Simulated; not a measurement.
# SnS (Pnma): zone-centre modes under pressure, part 3 of 4

Wanted: Grüneisen parameters and pressure coefficients of the modes of SnS (Pnma).

DFT PBEsol+D3(BJ), scalar-relativistic, plane waves, PAW; PAW set soft_1.

So far, highest optical mode at the zone centre (no LO-TO term) (cm⁻¹): step 5 (modes at rest) 279.

In doubt: the program warns that the response may not be converged on this k-mesh (step 7), which bears on the force constants and all frequencies.

## 6. Relaxation of a member: 0.96 times the volume at rest

The cell is set to 0.96 times the volume at rest, and shape and atoms relax at that volume.

input.yaml

```yaml
crystal:
  lattice:
    - [10.765055955, 0.0, 0.0]
    - [0.0, 3.9130849663, 0.0]
    - [0.0, 0.0, 4.0396400373]
  atoms:
    - { symbol: S, position: [0.8559262641, 0.25, 0.4768110684] }
    - { symbol: S, position: [0.6440737359, 0.75, 0.9768110684] }
    - { symbol: S, position: [0.3559262641, 0.25, 0.0231889316] }
    - { symbol: S, position: [0.1440737359, 0.75, 0.5231889316] }
    - { symbol: Sn, position: [0.1169481533, 0.25, 0.0853248633] }
    - { symbol: Sn, position: [0.3830518467, 0.75, 0.5853248633] }
    - { symbol: Sn, position: [0.6169481533, 0.25, 0.4146751367] }
    - { symbol: Sn, position: [0.8830518467, 0.75, 0.9146751367] }
kpoints:
  mp_grid: { grid: [4, 8, 8] }
hamiltonian:
  xc: pbesol
  dispersion: d3bj
  pseudopotentials: { kind: paw, paw: { folder: soft_1 }, xc_functional: pbe }
scf:
  occupations: { method: gaussian, width: 0.02 }
output:
  forces: true
  stress: true
  eigenvalues: true
relax:
  adjacent_minimum: "off"
  f_tol: 0.001
  max_steps: 60
  cell: { stress_tol: 0.01, fix: [volume] }
```

Launch:

```
$ dft run input.yaml --threads 4 --pin off --max-ram 16384MiB --backend cpu --events-out ev --progress --plain --runs-dir out
```

Numbers of over 12 decimals in the logs are rounded to 6 here.

What it wrote:

```text
[...]
Crystal: 8 atoms, lattice volume = 170.168 Å³
Basis set: ecut = 420 eV, 3319 PW (Γ), exchange–correlation on 144×54×60 points (8 copies of the dense FFT grid, shifted against one another)
Bands: 48, of which v1, the nominal top of the filled ones, is band 40 counted from 1 (39 counted from 0)
Symmetry: 8 space group operations
[...]
k-points: 75 of 256
[...]
atoms:
    - { symbol: S, position: [0.856629, 0.250000, 0.478200] }
    - { symbol: S, position: [0.643371, 0.75, 0.978200] }
    - { symbol: S, position: [0.356629, 0.250000, 0.021800] }
    - { symbol: S, position: [0.143371, 0.75, 0.521800] }
    - { symbol: Sn, position: [0.116812, 0.250000, 0.076461] }
    - { symbol: Sn, position: [0.383188, 0.75, 0.576461] }
    - { symbol: Sn, position: [0.616812, 0.250000, 0.423539] }
    - { symbol: Sn, position: [0.883188, 0.75, 0.923539] }
[key lines of the parts left out:]
SCF converged after 7 iterations
Free energy (F): -27345.425890 eV
Fermi energy:    10.465775 eV
P = ⅓ Tr σ = 2.2387 GPa (22.387 kbar)
```

Elapsed: 23 s, on 4 threads of AMD EPYC 9R45, shared host; peak memory 0.85 GiB; 87 s of CPU time.

Relaxation path:

| step | energy less that of the first step (eV) | largest force component (eV/Å) | pressure (GPa) | volume (Å³) |
| --- | --- | --- | --- | --- |
| 1 | 0.0000 | 0.0976 | 2.65 | 170.17 |
| 2 | 0.0065 | 0.1522 | 2.02 | 170.17 |
| 3 | -0.0034 | 0.0159 | 2.36 | 170.17 |
| 4 | -0.0038 | 0.0164 | 2.33 | 170.17 |
| 5 | -0.0042 | 0.0201 | 2.22 | 170.17 |
| 6 | -0.0044 | 0.0040 | 2.23 | 170.17 |
| 7 | -0.0045 | 0.0009 | 2.24 | 170.17 |
| 8* | -0.0046 | 0.0009 | 2.24 | 170.17 |

Relaxation steps marked * repeat the geometry before them on a plane-wave basis chosen anew for their cell, so energy and pressure can jump there. Relaxation step 2 was tried and not accepted.

Forces are held to the 8 operations that the run works with; a distortion that breaks them can't arise in this run.

| conventional cell, symmetrised | before | after | change |
| --- | --- | --- | --- |
| a (Å) | 10.765 | 10.771 | +0.1 % |
| b (Å) | 3.913 | 3.926 | +0.3 % |
| c (Å) | 4.040 | 4.024 | -0.4 % |
| volume (Å³/atom) | 21.27 | 21.27 | +0.0 % |

The atoms that moved most (Å, as changes of fractional coordinates times the final cell):

| atom | dx | dy | dz | length |
| --- | --- | --- | --- | --- |
| Sn6 | 0.001 | 0.000 | -0.036 | 0.036 |
| Sn7 | -0.001 | 0.000 | 0.036 | 0.036 |
| Sn8 | 0.001 | 0.000 | 0.036 | 0.036 |
| Sn5 | -0.001 | 0.000 | -0.036 | 0.036 |
| S3 | 0.008 | 0.000 | -0.006 | 0.009 |
| S2 | -0.008 | 0.000 | 0.006 | 0.009 |
| S4 | -0.008 | 0.000 | -0.006 | 0.009 |
| S1 | 0.008 | 0.000 | 0.006 | 0.009 |

Numbers from this step:

* pressure: 2.239 GPa
* gap on the k-mesh: 0.1710 eV
* volume per atom: 21.27 Å³

The largest force component left is 0.93 meV/Å, at a pressure of 2.24 GPa.

## 7. Modes of this member: 0.96 times the volume at rest

The zone-centre modes follow for 0.96 times the volume at rest, with the response to a field.

input.yaml, the sections that differ from step 6:

```yaml
crystal:
  lattice:
    - [10.7714959764, 0.0, 0.0]
    - [0.0, 3.9259306692, 0.0]
    - [0.0, 0.0, 4.0240149736]
  atoms:
    - { symbol: S, position: [0.8566293367, 0.25, 0.4781997918] }
    - { symbol: S, position: [0.6433706633, 0.75, 0.9781997918] }
    - { symbol: S, position: [0.3566293367, 0.25, 0.0218002082] }
    - { symbol: S, position: [0.1433706633, 0.75, 0.5218002082] }
    - { symbol: Sn, position: [0.1168123127, 0.25, 0.0764611173] }
    - { symbol: Sn, position: [0.3831876873, 0.75, 0.5764611173] }
    - { symbol: Sn, position: [0.6168123127, 0.25, 0.4235388827] }
    - { symbol: Sn, position: [0.8831876873, 0.75, 0.9235388827] }
output:
  eigenvalues: true
phonons:
  method: dfpt
  dielectric: true
  rigid_motions: translations
# kpoints, hamiltonian, scf: as in step 6
# relax: removed
```

What it wrote:

```text
[...]
Crystal: 8 atoms, lattice volume = 170.168 Å³
Basis set: ecut = 420 eV, 3323 PW (Γ), exchange–correlation on 144×60×60 points (8 copies of the dense FFT grid, shifted against one another)
Bands: 48, of which v1, the nominal top of the filled ones, is band 40 counted from 1 (39 counted from 0)
Symmetry: 8 space group operations
k-points: 132 of 256 (irreducible under 1 space group operation, time reversal used)
[...]
SCF iter   1: F=—  HF=-27345.656423 eV  |F-HF|=—  |Δ(HF+E_count)|=         —  Δρ=2.19e-2  dr2=9.65e-1  ethr=3.10e-3  ⟨swp⟩=8.1  Hψ=27440  notcnv=0  defer=1
[...]
SCF iter  10: F=-27345.425890 eV  HF=-27345.425890 eV  |F-HF|=1.46e-11  |Δ(HF+E_count)|=  2.18e-11  Δρ=1.70e-7  dr2=5.39e-11  ethr=1.00e-12  ⟨swp⟩=15.9  Hψ=41471  notcnv=0
SCF 1 converged in 10 iterations: F = -27345.425890 eV  dr2 = 5.39e-11
[...]
NSCF: frozen V_eff on 20 k-points
[...]
Bands: 41, of which v1, the nominal top of the filled ones, is band 40 counted from 1 (39 counted from 0)
k-points: 324 of 2592
[...]
Eigensolver: Dense (324 Hₖ)
SCF iter   1: F=—  HF=-27345.271634 eV  |F-HF|=—  |Δ(HF+E_count)|=         —  Δρ=3.43e-4  dr2=8.23e-5  ethr=1.00e-1
[...]
SCF iter   4: F=-27345.271656 eV  HF=-27345.271656 eV  |F-HF|=3.06e-9  |Δ(HF+E_count)|=   4.65e-8  Δρ=4.38e-6  dr2=3.17e-8  ethr=4.73e-10
SCF 1 converged in 4 iterations: F = -27345.271656 eV  dr2 = 3.17e-8
[...]
SCF converged after 10 iterations
Free energy (F): -27345.425890 eV
[...]
Internal energy: -27345.425890 eV  (E = F + TS)
E sigma→0 (E₀):  -27345.425890 eV
Fermi energy:    10.465775 eV
[...]
--- Band table (eV; the first three rows and the last of 132) ---
  k-point 0: bands = [... 36 lower, 7.8988, 8.7016, 9.2203, 9.2732, 10.5505, 13.1655, 13.2902, 13.6063, ... 4 higher]
  k-point 1: bands = [... 36 lower, 7.9639, 9.0802, 9.1244, 9.3140, 10.6033, 12.7763, 13.3003, 13.4205, ... 4 higher]
  k-point 2: bands = [... 36 lower, 8.7173, 9.1121, 9.2822, 9.8608, 11.0412, 11.5794, 12.2154, 12.7376, ... 4 higher]
  k-point 131: bands = [... 36 lower, 8.1483, 8.1483, 8.1483, 8.1483, 12.5270, 12.5270, 12.5270, 12.5270, ... 4 higher]
[...]
ASR residual: 4.473e-5 → 0.000e0 eV/Å²; symmetrization residual: 3.611e-6 eV/Å²
[...]
ε∞ (high-frequency dielectric tensor):
       22.932425     0.000000    -0.000000
        0.000000    36.704319    -0.000000
       -0.000000    -0.000000    25.073876
  ε⁰ (static dielectric tensor: ions relaxed, cell fixed):
       46.378939     0.000000    -0.000000
        0.000000   128.778468    -0.000000
       -0.000000    -0.000000    63.508551
  ε⁰ − ε∞ (ionic part):
       23.446513     0.000000    -0.000000
        0.000000    92.074149    -0.000000
       -0.000000    -0.000000    38.434675
[...]
Born effective charges Z* (e; rows j = field, columns β = displacement):
    site 0:
        -4.21636   -0.00000   -0.46038
        -0.00000   -5.27825    0.00000
        -0.38021    0.00000   -4.45341
    site 1:
        -4.21636   -0.00000    0.46038
        -0.00000   -5.27825    0.00000
         0.38021    0.00000   -4.45341
    site 2:
        -4.21636   -0.00000    0.46038
        -0.00000   -5.27825    0.00000
         0.38021    0.00000   -4.45341
    site 3:
        -4.21636   -0.00000   -0.46038
        -0.00000   -5.27825    0.00000
        -0.38021    0.00000   -4.45341
    site 4:
         4.21636    0.00000    0.10444
         0.00000    5.27825   -0.00000
        -0.34234   -0.00000    4.45341
    site 5:
         4.21636    0.00000   -0.10444
         0.00000    5.27825   -0.00000
         0.34234   -0.00000    4.45341
    site 6:
         4.21636    0.00000   -0.10444
         0.00000    5.27825   -0.00000
         0.34234   -0.00000    4.45341
    site 7:
         4.21636    0.00000    0.10444
         0.00000    5.27825   -0.00000
        -0.34234   -0.00000    4.45341
  Z* charge neutrality: 3.687e-2 e pre-enforcement
[...]
optical modes at Γ without the LO–TO term, one row a degenerate level:
      ω (cm⁻¹)  modes    IR ((D/Å)²/amu)
         34.08      1             0.0000
         50.12      1             0.0000
         58.41      1             0.0080
         60.10      1             0.0000
         62.95      1             0.0000
         73.97      1             0.0000
         96.01      1             0.0000
[...]
optical modes at Γ + LO–TO along q̂ = [1.0000, 0.0000, 0.0000]:
      ω (cm⁻¹)  modes    IR ((D/Å)²/amu)
[...]
optical modes at Γ + LO–TO along q̂ = [0.0000, 1.0000, 0.0000]:
      ω (cm⁻¹)  modes    IR ((D/Å)²/amu)
[...]
optical modes at Γ + LO–TO along q̂ = [0.0000, 0.0000, 1.0000]:
      ω (cm⁻¹)  modes    IR ((D/Å)²/amu)
[...]
117.75      1           101.8512
        160.42      1             0.0000
        182.18      1             0.0000
        187.33      1            65.4293
        192.99      1             0.0000
        210.55      1             0.1735
        215.60      1             0.0000
        222.00      1             0.0000
        234.36      1            21.9466
        250.45      1             0.0000
        253.16      1            50.8702
        284.30      1             0.0000
```

Elapsed: 2.5 min, on 4 threads; peak memory 4.7 GiB; 9.7 min of CPU time.

Numbers from this step:

```yaml
sum_rule_residual_before_enforcement: 4.47e-5 eV/Å²
miss_of_the_charge_sum_rule: 0.03687 e
estimated_error_of_the_dielectric_tensor: 640.7
estimated_error_of_the_born_charges: 94.83 e
highest_optical_mode_at_the_zone_centre_no_lo_to_term: 284.3 cm⁻¹
lowest_optical_zone_centre_mode: 34.08 cm⁻¹
mean_high_frequency_dielectric_constant: 28.24
largest_born_charge_third_of_the_trace: -4.649 e
mean_static_dielectric_constant: 79.56
top_of_the_zone_centre_spectrum_with_the_field: 284.3 cm⁻¹
```

Without the LO-TO term. Patterns of degenerate modes are one choice out of their space. The modes at Γ (shares of kinetic energy by element, %):

| mode | frequency (cm⁻¹) | symmetry | S % | Sn % |
| --- | --- | --- | --- | --- |
| 1 | 0.0 | acoustic | 21 | 79 |
| 2 | 0.0 | acoustic | 21 | 79 |
| 3 | 0.0 | acoustic | 21 | 79 |
| 4 | 34.1 | Ag | 6 | 94 |
| 5 | 50.1 | Au | 4 | 96 |
| 6 | 58.4 | B3u | 7 | 93 |
| 7 | 60.1 | B3g | 16 | 84 |
| 8 | 63.0 | B2g | 5 | 95 |
| 9 | 74.0 | B1g | 5 | 95 |
| 10 | 96.0 | B2g | 18 | 82 |
| 11 | 104.5 | B1u | 12 | 88 |
| 12 | 107.8 | Ag | 21 | 79 |
| 13 | 117.8 | B2u | 79 | 21 |
| 14 | 157.0 | B1u | 76 | 24 |
| 15 | 160.4 | B3g | 84 | 16 |
| 16 | 182.2 | Ag | 84 | 16 |
| 17 | 187.3 | B3u | 79 | 21 |
| 18 | 193.0 | Au | 96 | 4 |
| 19 | 210.6 | B3u | 93 | 7 |
| 20 | 215.6 | B1g | 95 | 5 |
| 21 | 222.0 | B2g | 95 | 5 |
| 22 | 241.3 | B1u | 91 | 9 |
| 23 | 250.4 | Ag | 88 | 12 |
| 24 | 284.3 | B2g | 82 | 18 |

Transverse modes. Lines of the infrared spectrum (strongest = 100):

| position (cm⁻¹) | label | relative intensity |
| --- | --- | --- |
| 34 | Ag | 0.0 |
| 50 | Au | 0.0 |
| 58 | B3u | 0.0 |
| 60 | B3g | 0.0 |
| 63 | B2g | 0.0 |
| 74 | B1g | 0.0 |
| 96 | B2g | 0.0 |
| 104 | B1u | 2.5 |
| 108 | Ag | 0.0 |
| 118 | B2u | 100 |
| 157 | B1u | 68 |
| 160 | B3g | 0.0 |
| 182 | Ag | 0.0 |
| 187 | B3u | 64 |
| 193 | Au | 0.0 |
| 211 | B3u | 0.2 |
| 216 | B1g | 0.0 |
| 222 | B2g | 0.0 |
| 241 | B1u | 1.1 |
| 250 | Ag | 0.0 |
| 284 | B2g | 0.0 |

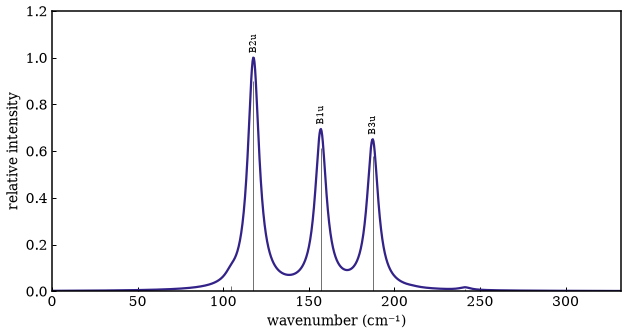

The infrared spectrum, broadened with Lorentzians of width 8 cm⁻¹; bars mark the lines.

Without the LO-TO term the lowest optical mode is real, 34.1 cm⁻¹, and the highest lies at 284.3 cm⁻¹.

The log warns of the k mesh: “the force constants stand on the 4×8×8 k-mesh, whose period is 3.41 times the interband length at k = (0.0000, 0.2500, 0.0000), direct gap 0.880 eV, under 14: take them and everything formed from them as unconverged”. So the frequencies of this run count as unconverged too.

## 8. Relaxation of a member: 1.06 times the volume at rest

The cell is set to 1.06 times the volume at rest, and shape and atoms relax at that volume.

input.yaml, the sections that differ from step 7:

```yaml
crystal:
  lattice:
    - [11.1039001038, 0.0, 0.0]
    - [0.0, 3.9994782051, 0.0]
    - [0.0, 0.0, 4.2309119688]
  atoms:
    - { symbol: S, position: [0.8539248629, 0.25, 0.4752438424] }
    - { symbol: S, position: [0.6460751371, 0.75, 0.9752438424] }
    - { symbol: S, position: [0.3539248629, 0.25, 0.0247561576] }
    - { symbol: S, position: [0.1460751371, 0.75, 0.5247561576] }
    - { symbol: Sn, position: [0.1178919808, 0.25, 0.1065174794] }
    - { symbol: Sn, position: [0.3821080192, 0.75, 0.6065174794] }
    - { symbol: Sn, position: [0.6178919808, 0.25, 0.3934825206] }
    - { symbol: Sn, position: [0.8821080192, 0.75, 0.8934825206] }
output:
  forces: true
  stress: true
  eigenvalues: true
relax:
  adjacent_minimum: "off"
  f_tol: 0.001
  max_steps: 60
  cell: { stress_tol: 0.01, fix: [volume] }
# kpoints, hamiltonian, scf: as in step 7
# phonons: removed
```

What it wrote:

```text
[...]
Crystal: 8 atoms, lattice volume = 187.894 Å³
Basis set: ecut = 420 eV, 3667 PW (Γ), exchange–correlation on 150×54×60 points (8 copies of the dense FFT grid, shifted against one another)
Bands: 48, of which v1, the nominal top of the filled ones, is band 40 counted from 1 (39 counted from 0)
Symmetry: 8 space group operations
[...]
k-points: 75 of 256
[...]
atoms:
    - { symbol: S, position: [0.853216, 0.250000, 0.475421] }
    - { symbol: S, position: [0.646784, 0.750000, 0.975421] }
    - { symbol: S, position: [0.353216, 0.250000, 0.024579] }
    - { symbol: S, position: [0.146784, 0.750000, 0.524579] }
    - { symbol: Sn, position: [0.118369, 0.250000, 0.112245] }
    - { symbol: Sn, position: [0.381631, 0.750000, 0.612245] }
    - { symbol: Sn, position: [0.618369, 0.250000, 0.387755] }
    - { symbol: Sn, position: [0.881631, 0.750000, 0.887755] }
[key lines of the parts left out:]
SCF converged after 6 iterations
Free energy (F): -27345.389659 eV
Fermi energy:    8.991115 eV
P = ⅓ Tr σ = -2.3342 GPa (-23.342 kbar)
```

Wall time 25 s (4 threads); peak memory 0.88 GiB; 95 s of CPU time.

Step by step:

| step | energy less that of the first step (eV) | largest force component (eV/Å) | pressure (GPa) | volume (Å³) |
| --- | --- | --- | --- | --- |
| 1 | 0.0000 | 0.0919 | -2.79 | 187.89 |
| 2 | 0.0055 | 0.1221 | -1.94 | 187.89 |
| 3 | -0.0044 | 0.0109 | -2.39 | 187.89 |
| 4 | -0.0047 | 0.0089 | -2.38 | 187.89 |
| 5 | -0.0050 | 0.0099 | -2.35 | 187.89 |
| 6 | -0.0051 | 0.0010 | -2.33 | 187.89 |
| 7 | -0.0051 | 0.0001 | -2.33 | 187.89 |
| 8* | -0.0051 | 0.0001 | -2.33 | 187.89 |

Relaxation steps marked * repeat the geometry before them on a plane-wave basis chosen anew for their cell, so energy and pressure can jump there. Relaxation step 2 was tried and not accepted.

Forces are held to the 8 operations that the run works with; a distortion that breaks them can't arise in this run.

| conventional cell, symmetrised | before | after | change |
| --- | --- | --- | --- |
| a (Å) | 11.104 | 11.098 | -0.1 % |
| b (Å) | 3.999 | 3.983 | -0.4 % |
| c (Å) | 4.231 | 4.251 | +0.5 % |
| volume (Å³/atom) | 23.49 | 23.49 | -0.0 % |

The atoms that moved most (Å, as changes of fractional coordinates times the final cell):

| atom | dx | dy | dz | length |
| --- | --- | --- | --- | --- |
| Sn7 | 0.005 | 0.000 | -0.024 | 0.025 |
| Sn5 | 0.005 | 0.000 | 0.024 | 0.025 |
| Sn6 | -0.005 | 0.000 | 0.024 | 0.025 |
| Sn8 | -0.005 | 0.000 | -0.024 | 0.025 |
| S4 | 0.008 | 0.000 | -0.001 | 0.008 |
| S1 | -0.008 | 0.000 | 0.001 | 0.008 |
| S3 | -0.008 | 0.000 | -0.001 | 0.008 |
| S2 | 0.008 | 0.000 | 0.001 | 0.008 |

This step gave:

```
pressure          : -2.334 GPa
gap on the k-mesh : 0.7722 eV
volume per atom   : 23.49 Å³
```

The largest force component left is 0.095 meV/Å, at a pressure of -2.33 GPa.

(Part 3 of 4 ends here.)

[Logs are printed without paths, hosts, clocks, repeated set-up lines and the standing remarks that a program may print on its own settings, such as how far it seeks lower states.]

[Hosts, paths, dates, database ids (printed as entryN), source tags and the programs' standing remarks are cut or masked in the printed files.]
